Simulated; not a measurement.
# NaI: vibrational heat capacity

NaI, cubic, space group Fm3̄m (No. 225), a = 6.528 Å. The phonons behind the curve were computed with PBE by density-functional perturbation theory on 4 × 4 × 4 wavevectors (a plane-wave cutoff of 420 eV and 8 × 8 × 8 k-points), at the computed lattice constants.

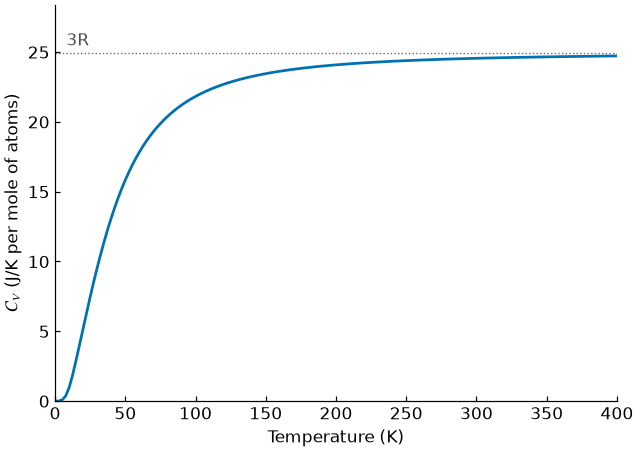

At 300 K the heat capacity is 24.6 J/K per mole of atoms, 98 % of the classical 3R = 24.9. It passes half of the classical value at 38 K. The highest phonon frequency is 164 cm⁻¹, which corresponds to 236 K: far below that temperature the stiffest modes are hardly excited. The calculation is harmonic and at constant volume, so a measured heat capacity at constant pressure lies somewhat higher at high temperature.

Measured cost: 1.7 min on 4 threads of Arm Neoverse V2, shared host (DFPT phonons, PBE, NaI, 2 atoms, k-mesh 8×8×8, cutoff 420 eV, q-mesh 4×4×4).
